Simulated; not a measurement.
# S_i (6-fold void) (0) in a 72-atom cell of CdS (P6_3mc), part 2 of 2

How does the lattice of CdS (P6_3mc) respond to S_i (6-fold void) at charge 0, and which states lie at the filling edge? The model is a cell of 72 host atoms with 1 S put in.

Plane-wave PAW DFT, r2SCAN; relaxation and single points of a defect supercell.

So far: Starting point; Relaxation, r2SCAN.

## (2) Relaxation, r2SCAN (continued)

Level of this step: plane-wave PAW DFT, r2SCAN; relaxation of all atoms of a defect supercell; PAW set soft_1.

Relaxation path:

```
step  energy less that of the first step (eV)  largest force component (eV/Å)
   1                                   0.0000                          0.9566
   2                                  -1.1602                          0.6193
   3                                  -1.4786                          0.9246
   4                                  -1.8787                          1.0015
   5                                  -2.1964                          0.5344
   6                                  -2.4545                          0.7449
   7                                  -2.6976                          0.6057
   8                                  -2.9447                          0.4173
   9                                  -3.1356                          0.3296
  10                                  -3.2657                          0.1336
  11                                  -3.2736                          0.1326
  12                                  -3.2870                          0.0145
  13                                  -3.2870                          0.0145
```

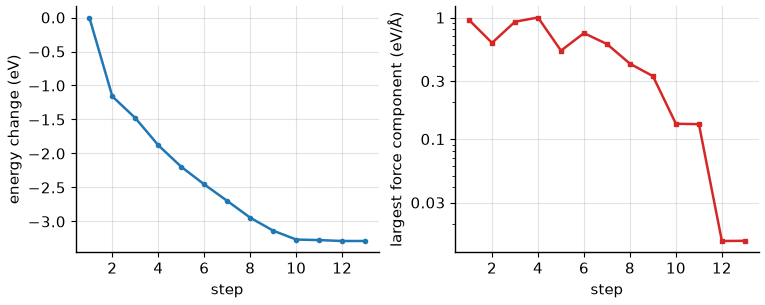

Energy and largest force along the relaxation.

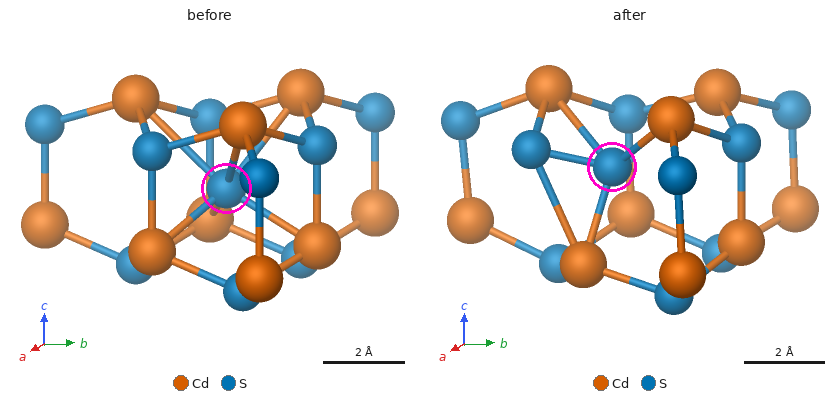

Before and after: the atoms that start within 5 Å of the centre. S73, which moves most, is ringed if it is among them.

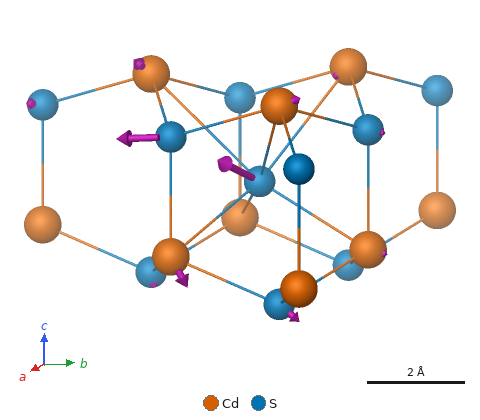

Displacements in the relaxation from the typed sites near the centre, scaled, the mean shift taken out; the longest in the cell stands for 1.57 Å.

The atoms that moved most (Å, from the sites as typed, ahead of the random displacement, the mean shift of all atoms taken out):

```
atom      dx      dy      dz  length
 S73   1.333  -0.447   0.693   1.567
 S60   0.002  -1.144  -0.124   1.151
Cd58  -0.060   0.231  -0.447   0.506
Cd33  -0.207  -0.313   0.123   0.395
 S71  -0.018   0.272  -0.215   0.347
 S28  -0.114  -0.243  -0.021   0.269
Cd57   0.176  -0.075   0.119   0.225
Cd65  -0.011   0.200   0.087   0.218
```

The largest force component ends at 0.0145 eV/Å, within the tolerance of 0.02 eV/Å. The energy fell by 3.29 eV, counted from the randomly displaced start.

Neighbours of S73 at the end:

```
atom  distance (Å)
 S60         2.093
Cd65         2.494
Cd58         2.565
Cd33         3.145
 S68         3.309
 S36         3.581
 S71         3.650
 S39         3.751
```

Among the atoms that came to bonding distance: S60–S73 2.09 Å (from 2.72).

## (3) Single point

The relaxed structure is kept and the sampling changed to a 2×2×2 shifted mesh. This run also reports how far each state near the gap is spread.

The sampling is now a 2×2×2 shifted mesh.

Contents of q0.point/input.yaml:

```yaml
crystal:
  checkpoint: "../q0.relax.run"
  host: checkpoint
basis:
  ecutwfc: 500
  xc_grid: 2
hamiltonian:
  xc: r2scan
  pseudopotentials: { kind: paw, paw: { folder: soft_1 } }
kpoints:
  mp_grid: { grid: [2, 2, 2], shift: [0.5, 0.5, 0.5] }
scf:
  occupations: { method: fermi_dirac, width: 0.01 }
  max_iter: 100
output:
  forces: true
  eigenvalues: true
  charged_corrections:
    epsilon: [6.29, 6.29, 6.38]
    static_epsilon: [9.82, 9.82, 10.49]
    defect_position: [0.666667, 0.666667, 0.09425]
  eigenstates: { localisation: true }
  populations: true
  band_densities: [{ bands: [v1, v1] }, { bands: [c1, c1] }]
  write_density: true
  write_potential: true
  volumetric_format: npy
  elf: true
checkpoint:
  read: "../q0.relax.run"
  write: "../q0.point.run"
  compress: false
  write_wavefunctions: false
  write_every: 100000
```

Launch:

```bash
dft run input.yaml --threads 5 --pin off --max-ram 37683MiB --backend cuda --events-out ev --progress --plain --runs-dir out
```

Numbers of over 12 decimals in the logs are rounded to 6 here.

What it wrote:

```text
[...]
crystal.checkpoint: the structure is that of <dir>, a `relax` run, at its step 13: its result, under r2scan at a charge of 0 e; 73 atoms read, 0 with a starting moment; crystal.structure_sha256 for this input is
[...]
GPU FFT provider: cuFFT
GPU libraries: cuBLAS 13.8.2, cuFFT 12.4.0, cuSOLVER 12.3.4
Crystal: 73 atoms, lattice volume = 1829.072 Å³
Basis set: ecut = 500 eV, 46549 PW (Γ), exchange–correlation on 192×192×200 points (8 copies of the dense FFT grid, shifted against one another)
Bands: 566, of which v1, the nominal top of the filled ones, is band 471 counted from 1 (470 counted from 0)
Symmetry: 1 space group operations
[...]
k-points: 4 of 8 (time reversal used)
[...]
GPU buffer pool allocated for 921600 grid points (all kernels)
[...]
SCF iter   6: F=-331228.588903 eV  HF=-331228.588903 eV  |F-HF|=4.07e-10  |Δ(HF+E_count)|=   1.55e-7  Δρ=2.12e-6  dr2=9.66e-8  dr2_τ=6.66e-9  ethr=1.06e-11  ⟨swp⟩=14.0  Hψ=21798  notcnv=0
SCF 1 converged in 6 iterations: F = -331228.588903 eV  dr2 = 9.66e-8
[...]
SCF converged after 6 iterations
Free energy (F): -331228.588903 eV
[...]
Internal energy: -331228.588903 eV  (E = F + TS)
E sigma→0 (E₀):  -331228.588903 eV
Fermi energy:    7.803723 eV
[...]
--- Forces (eV/Å), atoms counted from 1 ---
  atom   1  Cd     0.00937497    -0.01015950    -0.00381566
  atom   2  Cd     0.01584960    -0.00912606     0.01560343
  [... 31 atoms left out ...]
  atom  34  Cd     0.01661813     0.00007343     0.01881446
  [... 1 atom left out ...]
  atom  36  S      0.02846027    -0.00418983    -0.01370347
  [... 2 atoms left out ...]
  atom  39  S     -0.00488570     0.00860459    -0.00649928
  [... 1 atom left out ...]
  atom  41  Cd    -0.01194781     0.01466822     0.01544737
  [... 5 atoms left out ...]
  atom  47  S     -0.01025260     0.00119612    -0.01808733
  [... 10 atoms left out ...]
  atom  58  Cd     0.02020670    -0.01195793     0.00572157
  [... 6 atoms left out ...]
  atom  65  Cd    -0.00035678     0.01832515    -0.00251660
  atom  66  Cd     0.02825447    -0.01669425     0.01503448
  [... 1 atom left out ...]
  atom  68  S      0.00948593    -0.01461749    -0.01576995
  [... 4 atoms left out ...]
  atom  73  S      0.04069857    -0.03021846     0.02805205
  max |Σ_I F_I| component: 2.03e-3 eV/Å
--- Band table (eV) ---
[...]
[... further k-points left out ...]
--- Löwdin populations: 73 sites ---
  site symbol       q [e]
     0     Cd     18.7012
     1     Cd     18.7009
  [... 31 atoms left out ...]
    33     Cd     18.6993
  [... 1 atom left out ...]
    35      S      7.0876
  [... 2 atoms left out ...]
    38      S      7.1050
  [... 1 atom left out ...]
    40     Cd     18.6979
  [... 5 atoms left out ...]
    46      S      7.1139
  [... 10 atoms left out ...]
    57     Cd     18.6943
  [... 6 atoms left out ...]
    64     Cd     18.7051
    65     Cd     18.6994
  [... 1 atom left out ...]
    67      S      7.1086
  [... 4 atoms left out ...]
    72      S      6.5942
  spilling = 0.007124 (of n_electrons = 942.000000)
--- Band densities, each state counted as filled ---
  window                                       electrons  max residual (eV)  cut levels
  bands: [v1, v1]                               2.000000            9.9e-10           0
  bands: [c1, c1]                               2.000000             1.1e-4           0
```

The job ended after 18 s (1 × NVIDIA H100 80GB HBM3 with 5 threads of AMD EPYC 7R13 (Zen 3), shared host; peak memory 4.4 GiB; 70 s of CPU time).

Reading the cycles: dr2 is the Hartree energy of the density residual (eV), the measure of convergence; HF is the Harris–Foulkes estimate of the energy, which meets the free energy F at convergence.

Under r2SCAN at a 2×2×2 shifted mesh the largest force component on this structure is 0.07 eV/Å.

States next to the filling edge at the first k-point, on the run's own zero (eigenstates.tsv). The participation number counts the atoms that a state is spread over, of 73; bands count from 0.

```
spin  band  energy (eV)  occupation  participation  largest share on  share
both   465        6.007        2.00           43.2               S43   0.04
both   466        6.020        2.00           47.7               S71   0.04
both   467        6.160        2.00           49.5               S28   0.03
both   468        6.194        2.00           48.4               S47   0.04
both   469        6.664        2.00            5.9               S60   0.31
both   470        6.940        2.00            4.7               S73   0.36
both   471        9.117        0.00           71.8              Cd65   0.02
both   472        9.639        0.00           66.4               S60   0.03
both   473        9.703        0.00           69.5              Cd62   0.03
both   474        9.941        0.00           70.1               S73   0.02
both   475       10.196        0.00           44.8               S73   0.08
```

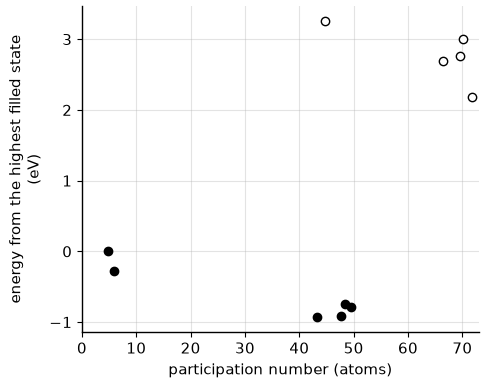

States next to the filling edge at the first k-point: energy against spread. Filled marks are occupied, open marks empty.

Under r2SCAN at the first k-point of a 2×2×2 shifted mesh, the highest filled state is spread over 5 of 73 atoms, and the lowest empty one, 2.18 eV above it, is spread over 72 of 73 atoms.

Löwdin populations of the atoms near the centre, and their excess over far atoms of the same element, which can also hold differences between inequivalent host sites (the log counts sites from 0):

```
atom  distance from the centre (Å)  electrons  excess
 S73                          1.57      6.594  -0.520
Cd34                          2.67     18.699  -0.001
 S36                          2.79      7.088  -0.027
 S68                          2.80      7.109  -0.006
Cd66                          2.83     18.699  -0.001
Cd58                          2.83     18.694  -0.006
Cd41                          3.10     18.698  -0.002
 S47                          3.19      7.114   0.000
```

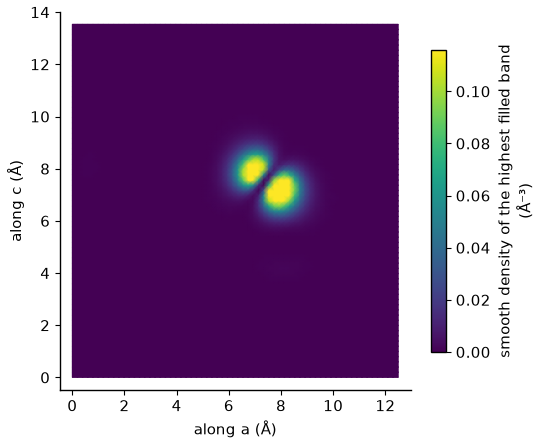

Smooth density of the highest filled band in the ac plane at fractional y = 0.667, through the centre.

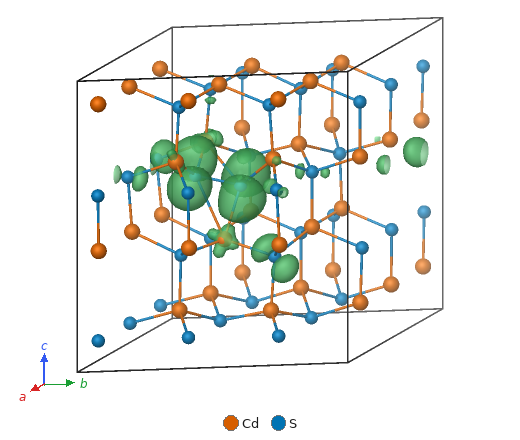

Surface of smooth density of the highest filled band = 0.012 Å⁻³, which holds about 70 % of the integral of its size. Bonds to atoms that aren't drawn are left out.

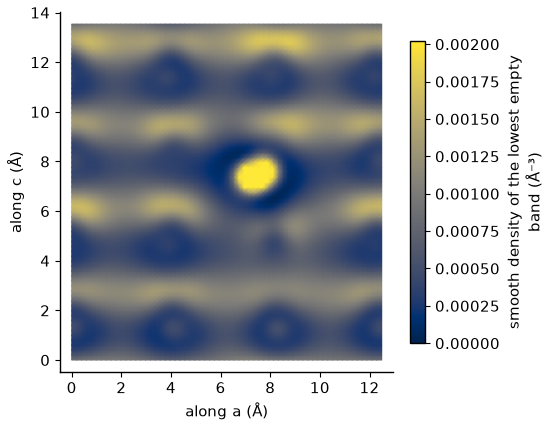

Smooth density of the lowest empty band in the ac plane at fractional y = 0.667, through the centre.

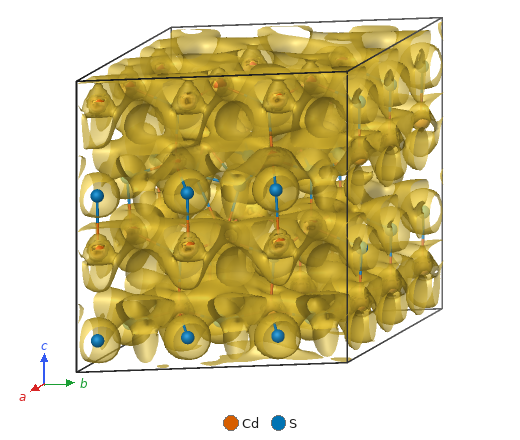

Surface of smooth density of the lowest empty band = 9.3e-4 Å⁻³, which holds about 70 % of the integral of its size. Bonds to atoms that aren't drawn are left out.

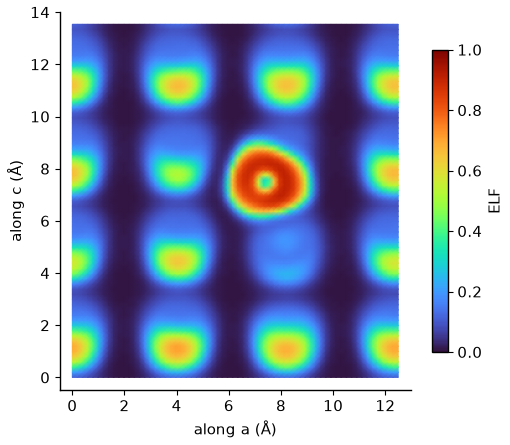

ELF in the ac plane at fractional y = 0.667, through the centre. It is the smooth field of the valence electrons, not physical close to the nuclei.

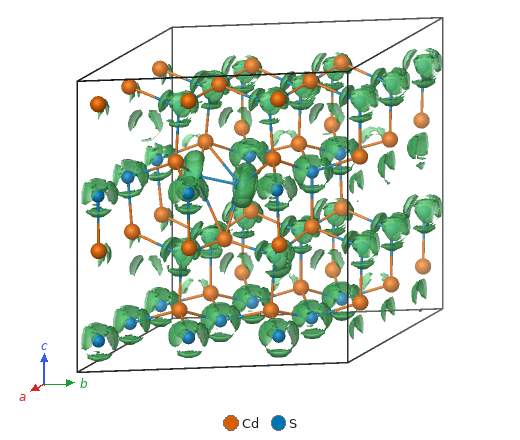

Surface of ELF = 0.85. Bonds to atoms that aren't drawn are left out.

From the caveats of place-levels on the r2SCAN run of this state at a 2×2×2 shifted mesh, each cut to its opening words:

- charge 0: its displacements don't fall off away from the defect: farther atoms stand 0.035 Å off the host's places

## (4) Results

```
charge                                                                 : 0
total moment                                                           : none, the run has no spin polarisation
energy gained in the first finished relaxation of this state as set up : 3.29 eV, from the start as set up
largest displacement from the places given at the start                : 1.57 Å
neighbours of S73                                                      : S 2.09, Cd 2.49, Cd 2.56, Cd 3.14, S 3.31, S 3.58 Å
highest filled state at the first k-point                              : spread over 5 of 73 atoms
lowest empty state at the first k-point                                : 2.18 eV above it, spread over 72 of 73 atoms
```

**Reading.** At charge 0 the cell relaxes by 3.29 eV from its start (a figure that depends in part on that start) in its first finished relaxation; after the last one (r2SCAN) atoms stand up to 1.57 Å from the places given at the start; at the first k-point the highest filled state is spread over 5 of 73 atoms and the lowest empty one lies 2.18 eV above it. place-levels (r2SCAN) holds charge 0 at 0 μB, and puts (+1/0) at 0.29 eV and (0/−1) at 2.44 eV (no change of the lowest state) above the valence top, with a gap of 1.63 eV. The energy fell by 3.287 eV from the randomly displaced start; against the sites as typed, S73 ends farthest off, by 1.57 Å, once the mean shift is taken out. S73 ends 1.57 Å from where it was put, so the defect's name tells the start alone. Keep in mind: r2SCAN makes the gap too small and tends to spread out bound carriers; spin–orbit coupling, which can matter with heavy atoms, is left out.

[Logs are printed without paths, hosts, clocks, repeated set-up lines and the standing remarks that a program may print on its own settings, such as how far it seeks lower states.]

[Hosts, paths, dates, database ids (printed as entryN), source tags and the programs' standing remarks are cut or masked in the printed files.]

[A defect's name tells the site on which it was built; relaxed atoms can leave that site.]

[For some hosts the program warned that the k-mesh of the response run may be too coarse for force constants and the static dielectric constant; such warnings are not shown here.]
